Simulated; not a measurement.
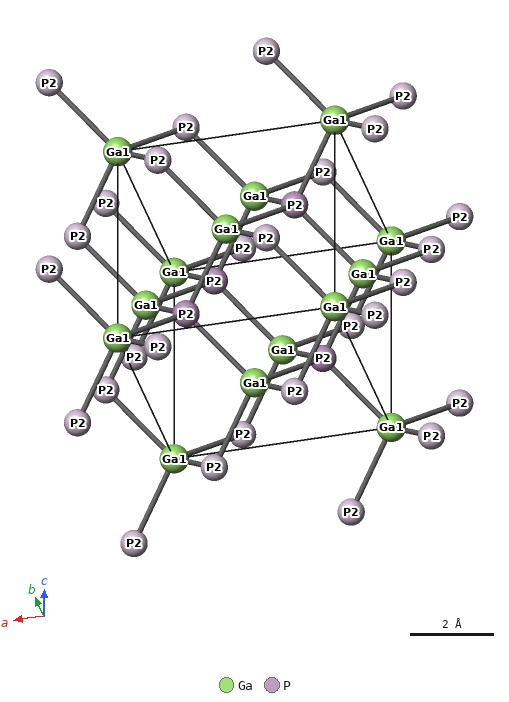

The structure (ball-and-stick view of the cell 4 times as large as that of the calculation, set on its symmetry axes, seen at an oblique angle; neighbours outside the cell are drawn fainter; atoms are numbered from 1 in the order of the input). Near neighbours in the crystal (not all of them lie inside the picture): Ga has 4 P at 2.36 Å; P has 4 Ga at 2.36 Å.

Single-point calculation, with input and output: GaP

The run: single-point calculation of GaP (F-43m, 2 atoms in the cell). Method and program: DFT PBEsol, scalar-relativistic, plane waves, PAW, no spin polarisation.

The structure derives from an entry of the Crystallography Open Database. Figures and captions count atoms from 1; the log counts them from 0 in places.

Input file
```yaml
crystal:
  lattice:
    - [0.0, 2.7252500963, 2.7252500963]
    - [2.7252500963, 0.0, 2.7252500963]
    - [2.7252500963, 2.7252500963, 0.0]
  atoms:
    - { symbol: Ga, position: [0.0, 0.0, 0.0] }
    - { symbol: P, position: [0.75, 0.75, 0.75] }
basis:
  ecutwfc: 420
  ecutrho_ratio: 4
kpoints:
  mp_grid: { grid: [10, 10, 10] }
hamiltonian:
  xc: pbesol
scf:
  occupations: { method: gaussian, width: 0.05 }
output:
  forces: true
  stress: true
  eigenvalues: true
  eigenstates:
    kpoints:
      - [0.0, 0.0, 0.0]
      - [0.0, 0.005204844, 0.005204844]
      - [0.0, -0.005204844, -0.005204844]
      - [0.005204844, 0.0, 0.005204844]
      - [-0.005204844, 0.0, -0.005204844]
      - [0.005204844, 0.005204844, 0.0]
      - [-0.005204844, -0.005204844, 0.0]
      - [0.003680381, 0.003680381, 0.007360761]
      - [-0.003680381, -0.003680381, -0.007360761]
      - [0.003680381, 0.007360761, 0.003680381]
      - [-0.003680381, -0.007360761, -0.003680381]
      - [0.007360761, 0.003680381, 0.003680381]
      - [-0.007360761, -0.003680381, -0.003680381]
      - [0.006010037, 0.006010037, 0.006010037]
      - [-0.006010037, -0.006010037, -0.006010037]
      - [-1.8784e-05, 0.425641967, 0.425641967]
      - [-1.8784e-05, 0.430846811, 0.430846811]
      - [-1.8784e-05, 0.420437123, 0.420437123]
      - [0.00518606, 0.425641967, 0.430846811]
      - [-0.005223628, 0.425641967, 0.420437123]
      - [0.00518606, 0.430846811, 0.425641967]
      - [-0.005223628, 0.420437123, 0.425641967]
      - [0.003661597, 0.429322348, 0.433002729]
      - [-0.003699165, 0.421961586, 0.418281206]
      - [0.003661597, 0.433002729, 0.429322348]
      - [-0.003699165, 0.418281206, 0.421961586]
      - [0.007341977, 0.429322348, 0.429322348]
      - [-0.007379545, 0.421961586, 0.421961586]
      - [0.005991252, 0.431652004, 0.431652004]
      - [-0.006028821, 0.419631931, 0.419631931]
    de_dk: true
    e_range: [-1.340029023101, 1.333124901267]
```

Run as:
```bash
dft run input.yaml --threads 4 --pin off --max-ram 9216MiB --backend cpu --events-out ev --progress --plain --runs-dir out
```

The program's output
```
Engine: dft, aarch64-unknown-linux-gnu
Pseudopotentials: kind: paw
Pseudopotential: Ga, paw, valence charge 13, recommended cutoff 420 eV (normal), Ga.paw
Pseudopotential: P, paw, valence charge 5, recommended cutoff 420 eV (normal), P.paw
Functional definition: PBEsol
  exchange = pbesol_x
  correlation = pbesol_c
Crystal: 2 atoms, lattice volume = 40.481 Å³
Basis set: ecut = 420 eV, 749 PW (Γ), exchange–correlation on 54×54×54 points (8 copies of the dense FFT grid, shifted against one another)
Bands: 13, of which v1, the nominal top of the filled ones, is band 9 counted from 1 (8 counted from 0)
Symmetry: 24 space group operations
Space group: F-43m (ITA 216), of the structure as read, at distance tolerance 3.4e-5 Å
k-points: 47 of 1000 (time reversal used)
Non-local potential: Ga, projectors of the file, l = 0: 2, l = 1: 2, l = 2: 3, l = 3: 1
Non-local potential: P, projectors of the file, l = 0: 2, l = 1: 2, l = 2: 2
PAW form: soft (Blöchl's): semilocal exchange-correlation on the pseudo side does not see the compensation charge
PAW frozen core: Ga, regenerated for the run's functional, and the local potential with it (the file was generated under x = pbe(κ = 0.804, μ = 0.2195149727645171), c = pbe(β = 0.06672455060314922))
PAW frozen core: P, regenerated for the run's functional, and the local potential with it (the file was generated under x = pbe(κ = 0.804, μ = 0.2195149727645171), c = pbe(β = 0.06672455060314922))
PAW one-centre angular grid: Ga, 590 points (default); XC on 64 Gauss nodes
PAW one-centre angular grid: P, 110 points (default); XC on 64 Gauss nodes
Initial density: superposition of atomic densities (neutral atoms: chi_scale 0, normalization atom), corrected by the library's trained network
Initial wavefunctions: pseudopotential atomic-orbital guess
Functional: x = pbesol(κ = 0.804, μ = 0.12345679012345678), c = pbesol(β = 0.046)
SCF iter   1: F=—  HF=-4484.061702 eV  |F-HF|=—  |Δ(HF+E_count)|=         —  Δρ=4.52e-3  dr2=1.35e-2  ethr=1.77e-3  ⟨swp⟩=6.3  Hψ=4050  notcnv=0
preconditioner: auto → none  [insulator: Δε(μ)=1.422 eV  Ē_g=15.433 eV  σ=0.050 eV  W_gap=1.00  n_scr=14 (ndim 8)  ℏωp=24.8 eV  f_vac=0.011  D(μ)=0.00/eV (n_scr^D=0)  ε∞_Penn≈3.6]
SCF iter   2: F=—  HF=-4484.056710 eV  |F-HF|=—  |Δ(HF+E_count)|=   4.99e-3  Δρ=1.73e-3  dr2=9.71e-4  ethr=7.49e-5  ⟨swp⟩=2.1  Hψ=1318  notcnv=0
SCF iter   3: F=—  HF=-4484.056547 eV  |F-HF|=—  |Δ(HF+E_count)|=   1.63e-4  Δρ=5.13e-4  dr2=1.21e-4  ethr=5.39e-6  ⟨swp⟩=2.0  Hψ=1044  notcnv=0
SCF iter   4: F=—  HF=-4484.056520 eV  |F-HF|=—  |Δ(HF+E_count)|=   2.70e-5  Δρ=2.54e-4  dr2=1.81e-5  ethr=6.70e-7  ⟨swp⟩=2.0  Hψ=1034  notcnv=0
SCF iter   5: F=—  HF=-4484.056529 eV  |F-HF|=—  |Δ(HF+E_count)|=   8.96e-6  Δρ=3.83e-5  dr2=3.22e-7  ethr=1.00e-7  ⟨swp⟩=2.0  Hψ=767  notcnv=0
SCF iter   6: F=—  HF=-4484.056531 eV  |F-HF|=—  |Δ(HF+E_count)|=   1.70e-6  Δρ=7.90e-6  dr2=1.43e-8  ethr=1.79e-9  ⟨swp⟩=2.4  Hψ=1134  notcnv=0
SCF iter   7: F=—  HF=-4484.056531 eV  |F-HF|=—  |Δ(HF+E_count)|=   6.11e-9  Δρ=1.26e-6  dr2=3.39e-10  ethr=7.93e-11  ⟨swp⟩=2.0  Hψ=1074  notcnv=0
SCF iter   8: F=-4484.056531 eV  HF=-4484.056531 eV  |F-HF|=2.73e-12  |Δ(HF+E_count)|=  4.82e-11  Δρ=1.12e-7  dr2=3.48e-12  ethr=1.00e-12  ⟨swp⟩=5.8  Hψ=3561  notcnv=0
SCF 1 converged in 8 iterations: F = -4484.056531 eV  dr2 = 3.48e-12
  greatest PAW one-centre occupation: 0.994 electrons in one spin orbital (limit 2), on the Ga atom at site 0 (counted from 0), in its partial waves of l = 2
```

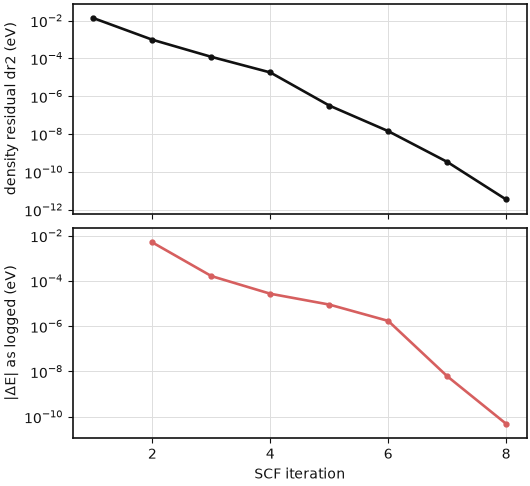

Convergence of the self-consistent field: density residual dr2 and size of the energy change against the SCF iteration. The residual falls at every step.

```
NSCF: frozen V_eff on 30 k-points
SCF converged after 8 iterations
Free energy (F): -4484.056531 eV
Harris-Foulkes:  -4484.056531 eV  (|F-HF|=2.73e-12)
Internal energy: -4484.056531 eV  (E = F + TS)
E sigma→0 (E₀):  -4484.056531 eV
Fermi energy:    7.733765 eV
--- Per-component energies (eV) ---
  E_band       = -60.320444
  E_kinetic    = 186.075237
  E_local      = -2201.744182  (includes V_loc(G=0)·N_el)
  E_nonlocal   = 460.085630
  E_hartree    = 1016.578560
  E_xc         = -129.648605
  E_vxc        = -118.981500  (∫ρ·V_xc dr)
  E_paw        = -2503.667241  (= ΣΔE_a)
  E_vpaw       = -418.912568  (= ΣTr[D̂ρ^β])
  E_aug_tail   = -0.000107  (compensation charges beyond the density's cutoff)
  E_ewald      = -1312.644897
  E_core_change = 0.909074  (= ΣΔE_core)
  E_smearing   = -0.000000  (= −TS)
  E_closure    = 0.000000  (closes the sum)
  Σ components = -4484.056531   (vs F -4484.056531, Δ=0.00e0)
--- Forces (eV/Å), atoms counted from 1 ---
  atom   1  Ga    -0.00000000    -0.00000000     0.00000000
  atom   2  P      0.00000000    -0.00000000    -0.00000000
  max |Σ_I F_I| component: 7.40e-17 eV/Å
--- Stress (GPa, compression-positive) ---
       -0.553519       0.000000      -0.000000
        0.000000      -0.553519       0.000000
       -0.000000       0.000000      -0.553519
  P = ⅓ Tr σ = -0.5535 GPa (-5.535 kbar)
--- Band table (eV; the first three rows and the last of 47) ---
  k-point 0: bands = ["-7.5590", "-7.5590", "-7.5590", "-7.4589", "-7.4589", "-5.5261", "6.9937", "6.9937", "6.9937", "8.7379", "10.8126", "10.8126", "10.8126"]
  k-point 1: bands = ["-7.5681", "-7.5559", "-7.5559", "-7.4590", "-7.4590", "-5.3954", "5.7883", "6.8366", "6.8366", "9.3197", "11.0516", "11.0516", "11.1281"]
  k-point 2: bands = ["-7.5903", "-7.5483", "-7.5483", "-7.4585", "-7.4585", "-5.0162", "3.9685", "6.4978", "6.4978", "9.2372", "11.5116", "11.5116", "12.4442"]
  k-point 46: bands = ["-7.6595", "-7.5175", "-7.4988", "-7.4767", "-7.4483", "-2.4442", "0.3782", "3.4439", "3.5789", "10.9718", "11.1773", "13.7103", "13.7229"]
```

Results in brief

- outcome: converged
- space group (tolerance 0.01 Å): F-43m (216)
- electrons treated: 18
- free energy: −4484.0565 eV
- Fermi energy: 7.734 eV
- gap on the k-point mesh: 1.48 eV
- pressure: −0.55 GPa
- largest force (length of the vector): under 0.001 eV/Å
- hardware: 4 threads of Arm Neoverse V1, 24 GiB of memory available, shared host
- wall time: 1.6 s (CPU time 5.4 s)
- peak memory: 0.33 GiB
